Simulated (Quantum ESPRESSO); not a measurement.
# B K-edge XANES of YB2 (P6/mmm)

Aim: the near-edge shape at the B K edge of YB2 (P6/mmm), and what the core hole does to it.

Main program and level: Quantum ESPRESSO 7.5; X-ray absorption near-edge structure, plane-wave PAW LDA, one-electron final states by a Lanczos continued fraction.

### 1. The starting structure

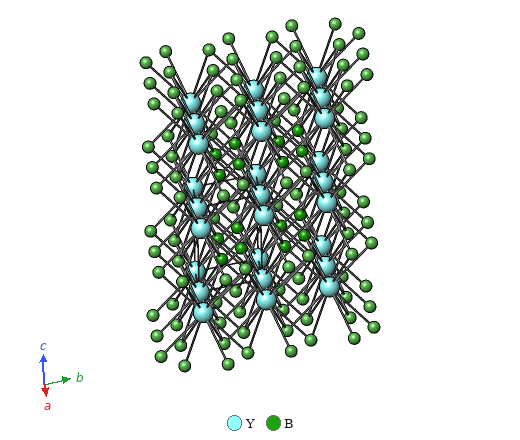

The cell as given, slightly off an axis (yttrium light teal, boron green). 2×2×2 cells are drawn. Some periodic images of atoms are drawn too.

### 2. The field without a hole

The ground state comes first: it tells whether the system has a gap, which decides how the excited electron is treated.

The PAW data sets are made with ld1.x, with reconstruction data.

Contents of scf.in:

```
&control
   calculation='scf', prefix='x', pseudo_dir='../pp', outdir='tmp', tprnfor=.true.
/
&system
   ibrav=0, nat=3, ntyp=3, nbnd=13
   ecutwfc=57, ecutrho=350
   occupations='smearing', smearing='mv', degauss=0.015
/
&electrons
   conv_thr=3.0e-08, electron_maxstep=120
   mixing_beta=0.5
/
ATOMIC_SPECIES
Y 1.0 Y.lda-spn-kjpaw.UPF
B3 1.0 B.lda-n-kjpaw.UPF
B 1.0 B.lda-n-kjpaw.UPF
CELL_PARAMETERS angstrom
  3.30420000 0.00000000 0.00000000
  -1.65210000 2.86152114 0.00000000
  0.00000000 0.00000000 3.84650000
ATOMIC_POSITIONS crystal
Y    0.00000000 0.00000000 0.00000000
B3   0.66666667 0.33333333 0.50000000
B    0.33333333 0.66666667 0.50000000
K_POINTS automatic
9 9 7 0 0 0
```

Launch:

```console
> OMP_NUM_THREADS=1 mpirun --oversubscribe --bind-to none -np 4 pw.x -nk 4 -in scf.in > scf.out
```

What it wrote:

```text
     [... banner and references ...]
using ibrav=0 with symmetry is DISCOURAGED, use correct ibrav instead

     G-vector sticks info
     --------------------

     Using Slab Decomposition

     bravais-lattice index     =            0
     lattice parameter (alat)  =       6.2440  a.u.
     unit-cell volume          =     245.4289 (a.u.)^3
     number of atoms/cell      =            3
     number of atomic types    =            3
     number of electrons       =        17.00
     number of Kohn-Sham states=           13
     kinetic-energy cutoff     =      57.0000  Ry
     charge density cutoff     =     350.0000  Ry
     scf convergence threshold =      3.0E-08
     mixing beta               =       0.5000
     number of iterations used =            8  plain     mixing
     Exchange-correlation= SLA  PZ   NOGX NOGC
                           (   1   1   0   0   0   0   0)

     celldm(1)=   6.244033  celldm(2)=   0.000000  celldm(3)=   0.000000
     celldm(4)=   0.000000  celldm(5)=   0.000000  celldm(6)=   0.000000

     crystal axes: (cart. coord. in units of alat)
               a(1) = (   1.000000   0.000000   0.000000 )
               a(2) = (  -0.500000   0.866025   0.000000 )
               a(3) = (   0.000000   0.000000   1.164124 )

     reciprocal axes: (cart. coord. in units 2 pi/alat)
               b(1) = (  1.000000  0.577350 -0.000000 )
               b(2) = (  0.000000  1.154701  0.000000 )
               b(3) = (  0.000000 -0.000000  0.859015 )

     ../pp/Y.lda-spn-kjpaw.UPF
     Pseudo is Projector augmented-wave + core cor, Zval = 11.0
     Shape of augmentation charge: PSQ
     Using radial grid of 1223 points,  6 beta functions with:
                l(1) =   0
                l(2) =   0
                l(3) =   1
                l(4) =   1
                l(5) =   2
[...]
Q(r) pseudized with 0 coefficients

     ../pp/B.lda-n-kjpaw.UPF
     Pseudo is Projector augmented-wave + core cor, Zval =  3.0
     Shape of augmentation charge: PSQ
     Using radial grid of 1059 points,  4 beta functions with:
[...]
Q(r) pseudized with 0 coefficients

     ../pp/B.lda-n-kjpaw.UPF
     Pseudo is Projector augmented-wave + core cor, Zval =  3.0
     Shape of augmentation charge: PSQ
     Using radial grid of 1059 points,  4 beta functions with:
[...]
l(2) =   0
                l(3) =   1
                l(4) =   1
     Q(r) pseudized with 0 coefficients

     atomic species   valence    mass     pseudopotential
     Y                11.00     1.00000     Y ( 1.00)
     B3                3.00     1.00000     B ( 1.00)
     B                 3.00     1.00000     B ( 1.00)

     12 Sym. Ops. (no inversion) found

   Cartesian axes

     site n.     atom                  positions (alat units)
         1        Y      tau(   1) = (   0.0000000   0.0000000   0.0000000  )
         2        B3     tau(   2) = (   0.5000000   0.2886751   0.5820622  )
         3        B      tau(   3) = (  -0.0000000   0.5773503   0.5820622  )

     number of k points=    48  Marzari-Vanderbilt smearing, width (Ry)=  0.0150
                       cart. coord. in units 2pi/alat
        k(    1) = (   0.0000000   0.0000000   0.0000000), wk =   0.0035273
        k(    2) = (   0.0000000   0.0000000   0.1227164), wk =   0.0070547
        k(    3) = (   0.0000000   0.0000000   0.2454328), wk =   0.0070547
        k(    4) = (   0.0000000   0.0000000   0.3681492), wk =   0.0070547
        k(    5) = (   0.0000000   0.1283001   0.0000000), wk =   0.0211640
[...]
k(   46) = (   0.3333333   0.5773503   0.1227164), wk =   0.0141093
        k(   47) = (   0.3333333   0.5773503   0.2454328), wk =   0.0141093
        k(   48) = (   0.3333333   0.5773503   0.3681492), wk =   0.0141093

     Dense  grid:    27157 G-vectors     FFT dimensions: (  40,  40,  45)

     Smooth grid:    14213 G-vectors     FFT dimensions: (  30,  30,  36)

     Initial potential from superposition of free atoms

     starting charge      16.9961, renormalised to      17.0000
     Starting wfcs are   21 randomized atomic wfcs
     Checking if some PAW data can be deallocated...

     per-process dynamical memory:    32.1 Mb

     Self-consistent Calculation

     iteration #  1     ecut=    57.00 Ry     beta= 0.50
     Davidson diagonalization with overlap
     ethr =  1.00E-02,  avg # of iterations =  2.0

     total energy              =    -296.91775181 Ry
     estimated scf accuracy    <       0.23473701 Ry

     iteration #  2     ecut=    57.00 Ry     beta= 0.50
     Davidson diagonalization with overlap
     ethr =  1.38E-03,  avg # of iterations =  2.2

     total energy              =    -296.97751458 Ry
     estimated scf accuracy    <       0.02595507 Ry

     iteration #  3     ecut=    57.00 Ry     beta= 0.50
     Davidson diagonalization with overlap
     ethr =  1.53E-04,  avg # of iterations =  1.9

     total energy              =    -296.98337983 Ry
     estimated scf accuracy    <       0.00145759 Ry

     iteration #  4     ecut=    57.00 Ry     beta= 0.50
     Davidson diagonalization with overlap
     ethr =  8.57E-06,  avg # of iterations =  4.9

     total energy              =    -296.98350273 Ry
     estimated scf accuracy    <       0.00005645 Ry

     iteration #  5     ecut=    57.00 Ry     beta= 0.50
     Davidson diagonalization with overlap
     ethr =  3.32E-07,  avg # of iterations =  3.6

     total energy              =    -296.98350991 Ry
     estimated scf accuracy    <       0.00000255 Ry

     iteration #  6     ecut=    57.00 Ry     beta= 0.50
     Davidson diagonalization with overlap
     ethr =  1.50E-08,  avg # of iterations =  2.3

     total energy              =    -296.98351028 Ry
     estimated scf accuracy    <       0.00000007 Ry

     iteration #  7     ecut=    57.00 Ry     beta= 0.50
     Davidson diagonalization with overlap
     ethr =  4.07E-10,  avg # of iterations =  3.1

     End of self-consistent calculation

          k = 0.0000 0.0000 0.0000 (  1811 PWs)   bands (ev):

   -29.1243  -9.3126  -8.7853  -8.7853   1.3284  10.6884  11.1398  11.1398
    11.2013  17.1890  17.2053  17.2053  17.5883

          k = 0.0000 0.0000 0.1227 (  1805 PWs)   bands (ev):

   -29.1218  -9.3791  -8.7817  -8.7817   1.5872   9.4464  11.2811  11.2811
    12.4012  16.2121  16.2121  16.7457  16.7457

          k = 0.0000 0.0000 0.2454 (  1782 PWs)   bands (ev):

   -29.1160  -9.5232  -8.7734  -8.7734   2.2471   8.0422  11.6674  11.6674
    13.7681  15.1331  15.1331  15.7535  15.7536

          k = 0.0000 0.0000 0.3681 (  1758 PWs)   bands (ev):

   -29.1114  -9.6340  -8.7668  -8.7668   2.9240   7.0157  12.1099  12.1099
    14.5792  14.5792  14.8352  14.9006  14.9006

          k = 0.0000 0.1283 0.0000 (  1801 PWs)   bands (ev):

   -29.1091  -9.2884  -8.9226  -8.8141   1.5592  10.4051  10.5348  11.0714
    11.4709  16.0961  16.7844  17.4116  17.6760

[...]
k = 0.3333 0.5774 0.1227 (  1767 PWs)   bands (ev):

   -28.9739  -9.5268  -9.5268  -9.1193   5.7065   5.7065   7.3126  11.0473
    11.0473  15.6127  15.6127  17.3373  21.0067

          k = 0.3333 0.5774 0.2454 (  1758 PWs)   bands (ev):

   -28.9689  -9.5055  -9.5055  -9.2190   5.3637   5.3637   7.9523  11.0339
    11.0340  17.0326  17.0326  17.6621  20.2854

          k = 0.3333 0.5774 0.3681 (  1782 PWs)   bands (ev):

   -28.9650  -9.4882  -9.4882  -9.2971   5.1131   5.1131   8.5345  11.0411
    11.0411  17.8050  18.7355  18.7356  19.7901

     the Fermi energy is    11.8115 ev

!    total energy              =    -296.98351031 Ry
     total all-electron energy =     -6861.785361 Ry
     estimated scf accuracy    <       0.00000002 Ry
     smearing contrib. (-TS)   =       0.00002317 Ry
     internal energy E=F+TS    =    -296.98353348 Ry

     The total energy is F=E-TS. E is the sum of the following terms:
     one-electron contribution =      -1.31518644 Ry
     hartree contribution      =      10.37496957 Ry
     xc contribution           =     -23.76865689 Ry
     ewald contribution        =     -79.44946725 Ry
     one-center paw contrib.   =    -202.82519247 Ry

     convergence has been achieved in   7 iterations

     Forces acting on atoms (cartesian axes, Ry/au):

     atom    1 type  1   force =     0.00000000    0.00000000    0.00000000
     atom    2 type  2   force =    -0.00000000   -0.00000000    0.00000000
     atom    3 type  3   force =     0.00000000    0.00000000    0.00000000

     Total force =     0.000000     Total SCF correction =     0.000000

     XML data file, charge density, pseudopotentials, collected wavefunctions

=------------------------------------------------------------------------------=
   JOB DONE.
=------------------------------------------------------------------------------=
```

It took 5 s on 4 MPI ranks of Arm Neoverse V1, shared host; peak memory 0.09 GiB.

Absorbing atoms carry a label of their own (element plus a letter or digit), as the spectrum program needs them as separate species.

The mesh shows no gap, so the system is treated as a metal and the core electron is put at the Fermi level (neutral cell).

### 3. Spectrum without a core hole, B atom 2

Without a hole the spectrum is the empty density of states of the right symmetry on the absorber, weighted by matrix elements. It needs only the small cell and serves as the baseline.

The absorber has 3 B at 1.91 Å (trigonal planar, site symmetry -6m2).

Contents of xspectra.in:

```
&input_xspectra
   calculation='xanes_dipole', edge='K'
   prefix='x', outdir='tmp', xiabs=2, xe0=11.8115
   xonly_plot=.false., x_save_file='xanes.sav'
   xniter=3000, xcheck_conv=20, xerror=0.005
   xcoordcrys=.false., xepsilon(1)=1, xepsilon(2)=0, xepsilon(3)=0
/
&plot
   xnepoint=413, xemin=-10, xemax=45, terminator=.true., cut_occ_states=.true.
   xgamma=0.4
/
&pseudos
   filecore='../B.wfc'
/
&cut_occ
   cut_desmooth=0.1, cut_stepl=0.05, cut_stepu=0.05, cut_ierror=1e-5
/
10 10 8 0 0 0
```

Launch:

```console
> OMP_NUM_THREADS=1 mpirun --oversubscribe --bind-to none -np 4 xspectra.x -nk 4 -in xspectra.in > xspectra.out
```

What it wrote:

```text
     [... banner and references ...]
Reading input_file

     calculation: xanes_dipole

     xepsilon  [cartesian coordinates]:   1.000000   0.000000   0.000000

     xonly_plot: FALSE
        => complete calculation: Lanczos + spectrum plot

     filecore (core-wavefunction file): ../B.wfc

     main plot parameters:
        cut_occ_states: TRUE
        gamma_mode:  constant
        -> using xgamma [eV]:  0.40
        xemin [eV]: -10.00
        xemax [eV]:  45.00
        xnepoint:  413
        xe0 [eV]:  11.811500 (energy zero read in input file)

[...]
Results of STEP 1 successfully written in x_save_file
     x_save_file name:
     ->  xanes.sav
     x_save_file version:  2

     ... End STEP 1 ...

     ... Begin STEP 2 ...

     The spectrum is calculated using the following parameters:
        xe0 [eV]:   11.8115
        the occupied states are elimintate from the spectrum
        xemin [eV]: -10.00
        xemax [eV]:  45.00
        xnepoint:  413
        constant broadening parameter [eV]:    0.400
        Core level energy [eV]:  -188.0
         (from electron binding energy of neutral atoms in X-ray data booklet)

     Cross-section successfully written in xanes.dat

     ... End STEP 2 ...

                                END JOB XSpectra
```

The job ended after 1.8 min (4 MPI ranks; peak memory 0.11 GiB).

The B K spectrum, B atom 2, no core hole (energy from the energy zero of the input (xe0, at the border of filled and empty states); intensity scaled to a mean of 1 over the first 20 eV; the points at xe0, where the cut of filled states can leave a spike, are interpolated; polarised curves are means over the symmetry-equivalent atoms):

| E (eV) | isotropic | ε ⊥ c | ε ∥ c |
| --- | --- | --- | --- |
| -2.0 | 0.03 | 0.03 | 0.04 |
| -0.5 | 0.08 | 0.06 | 0.12 |
| 1.0 | 0.22 | 0.14 | 0.39 |
| 2.5 | 0.43 | 0.28 | 0.73 |
| 4.0 | 0.54 | 0.51 | 0.59 |
| 5.5 | 0.69 | 0.67 | 0.74 |
| 7.0 | 1.03 | 0.90 | 1.28 |
| 8.5 | 1.30 | 0.95 | 2.00 |
| 10.0 | 1.29 | 1.31 | 1.25 |
| 11.5 | 1.76 | 1.91 | 1.47 |
| 13.0 | 1.51 | 1.79 | 0.95 |
| 14.5 | 1.43 | 1.89 | 0.52 |
| 16.0 | 1.34 | 1.70 | 0.63 |
| 17.5 | 0.80 | 0.88 | 0.63 |
| 19.0 | 0.59 | 0.49 | 0.79 |
| 20.5 | 0.50 | 0.41 | 0.67 |
| 22.0 | 0.66 | 0.52 | 0.94 |
| 23.5 | 0.99 | 0.83 | 1.29 |
| 25.0 | 1.22 | 1.16 | 1.35 |
| 26.5 | 0.78 | 0.72 | 0.90 |
| 28.0 | 0.59 | 0.62 | 0.54 |
| 29.5 | 0.81 | 0.92 | 0.60 |
| 31.0 | 0.60 | 0.49 | 0.83 |

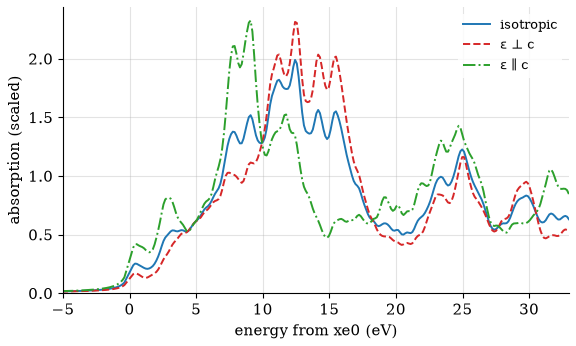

The B K edge, B atom 2, no core hole: main maxima at 11.2, 12.4 and 14.2 eV.

Main maxima below 24 eV (height): 0.4 eV (0.25), 7.8 eV (1.38), 9.1 eV (1.52), 11.2 eV (1.82), 12.4 eV (1.99), 14.2 eV (1.56) and 15.5 eV (1.55). A K edge sees empty p states on the absorber.

### 4. Another broadening

The final state's lifetime shortens with energy, so measured features broaden above the edge; the saved Lanczos coefficients are redrawn with a width that grows.

Contents of xspectra_plot.in:

```
&input_xspectra
   calculation='xanes_dipole', edge='K'
   prefix='x', outdir='tmp', xiabs=2, xe0=11.8115
   xonly_plot=.true., x_save_file='xanes.sav'
   xniter=3000, xcheck_conv=20, xerror=0.005
   xcoordcrys=.false., xepsilon(1)=1, xepsilon(2)=0, xepsilon(3)=0
/
&plot
   xnepoint=413, xemin=-10, xemax=45, terminator=.true., cut_occ_states=.true.
   gamma_mode='variable', gamma_energy(1)=4, gamma_energy(2)=25, gamma_value(1)=0.3, gamma_value(2)=2.5
/
&pseudos
   filecore='../B.wfc'
/
&cut_occ
   cut_desmooth=0.1, cut_stepl=0.05, cut_stepu=0.05, cut_ierror=1e-5
/
10 10 8 0 0 0
```

Launch:

```console
> OMP_NUM_THREADS=1 xspectra.x -in xspectra_plot.in > xspectra_plot.out
```

What it wrote:

```text
     [... banner and references ...]
Reading input_file
     -------------------------------------------------------------------------

     calculation: xanes_dipole

     xonly_plot: TRUE
        => only the spectrum plot

     main plot parameters:
        cut_occ_states: TRUE
        gamma_mode:  variable
        -> first, constant up to point ( 4.00, 0.30) [eV]
        -> then, linear up to point (25.00, 2.50) [eV]
        -> finally, constant up to xemax
        xemin [eV]: -10.00
        xemax [eV]:  45.00
        xnepoint:  413
[...]
xemin [eV]: -10.00
        xemax [eV]:  45.00
        xnepoint:  413
        energy-dependent broadening parameter:
         -> first, constant up to point ( 4.00, 0.30) [eV]
         -> then, linear up to point (25.00, 2.50) [eV]
         -> finally, constant up to xemax
        Core level energy [eV]:  -188.0
         (from electron binding energy of neutral atoms in X-ray data booklet)

     Cross-section successfully written in xanes.dat

     -------------------------------------------------------------------------
                                END JOB XSpectra
     -------------------------------------------------------------------------
[key lines of the parts left out:]
Fermi level [eV]:  12.1099
```

Wall time 15 s (1 MPI rank); peak memory 0.09 GiB.

With a Lorentzian half width 0.3 eV up to 4 eV, rising linearly to 2.5 eV at 25 eV, the maxima are 0.4 eV (0.29), 3.2 eV (0.58) and 11.8 eV (1.64).

### 5. Supercell without a hole, the energy reference

The photon energy needs a difference of total energies, so the cell and mesh of the coming hole run are first run without a hole.

Contents of scf.in:

```
&control
   calculation='scf', prefix='x', pseudo_dir='../pp', outdir='tmp', tprnfor=.true.
/
&system
   ibrav=0, nat=18, ntyp=2, nbnd=63
   ecutwfc=57, ecutrho=350
   occupations='smearing', smearing='mv', degauss=0.015
/
&electrons
   conv_thr=1.8e-07, electron_maxstep=120
   mixing_beta=0.5
/
ATOMIC_SPECIES
Y 1.0 Y.lda-spn-kjpaw.UPF
B 1.0 B.lda-n-kjpaw.UPF
CELL_PARAMETERS angstrom
  -4.95630000 2.86152114 0.00000000
  -4.95630000 -2.86152114 0.00000000
  0.00000000 0.00000000 7.69300000
ATOMIC_POSITIONS crystal
Y    0.00000000 0.00000000 0.00000000
Y    0.33333333 0.33333333 0.00000000
Y    0.00000000 0.00000000 0.50000000
Y    0.66666667 0.66666667 0.00000000
Y    0.33333333 0.33333333 0.50000000
Y    0.66666667 0.66666667 0.50000000
B    0.00000000 0.66666667 0.25000000
B    0.33333333 0.00000000 0.25000000
B    0.00000000 0.66666667 0.75000000
B    0.66666667 0.33333333 0.25000000
B    0.33333333 0.00000000 0.75000000
B    0.66666667 0.33333333 0.75000000
B    0.33333333 0.66666667 0.25000000
B    0.66666667 0.00000000 0.25000000
B    0.33333333 0.66666667 0.75000000
B    0.00000000 0.33333333 0.25000000
B    0.66666667 0.00000000 0.75000000
B    0.00000000 0.33333333 0.75000000
K_POINTS automatic
5 5 4 0 0 0
```

Launch:

```console
> OMP_NUM_THREADS=1 mpirun --oversubscribe --bind-to none -np 4 pw.x -nk 4 -in scf.in > scf.out
```

What it wrote:

```text
     [... banner and references ...]
[banner, memory and clock lines left out]
Found identity + (  0.3333  0.3333  0.0000) symmetry
     This is a supercell, fractional translations are disabled
     using ibrav=0 with symmetry is DISCOURAGED, use correct ibrav instead

     G-vector sticks info

     bravais-lattice index     =            0
     lattice parameter (alat)  =      10.8150  a.u.
     unit-cell volume          =    1472.5731 (a.u.)^3
[...]
atom    3 type  1   force =    -0.00000000    0.00000000   -0.00000000
[...]
atom   17 type  2   force =     0.00000032   -0.00000019    0.00000808
     atom   18 type  2   force =    -0.00000032   -0.00000019    0.00000808

     Total force =     0.000028     Total SCF correction =     0.000331
     SCF correction compared to forces is large: reduce conv_thr to get better values

     XML data file, charge density, pseudopotentials, collected wavefunctions
[key lines of the parts left out:]
!    total energy              =   -1781.90070981 Ry
the Fermi energy is    11.8807 ev
convergence has been achieved in   9 iterations
```

It took 82 s on 4 MPI ranks; peak memory 0.38 GiB; 5.5 min of CPU time.

Reference energy: -560156.071 eV with the cores included.

(Continued in part 2 of 3.)

[Banner, clock and machine lines of the logs are left out without a mark of their own.]

[Logs are printed without paths, hosts, clocks, repeated set-up lines and the standing remarks that a program may print on its own settings, such as how far it seeks lower states.]

[Hosts, paths, dates, database ids (printed as entryN), source tags and the programs' standing remarks are cut or masked in the printed files.]

[Lists of maxima count a maximum above −3 eV only where it reaches 4 % of the highest in the window and stands out from its surroundings by 2 % of it (1.5 % where it reaches 55 %); shoulders and weaker maxima are passed over, and of the rest the first, up to two pre-edge ones and the few strongest are named.]
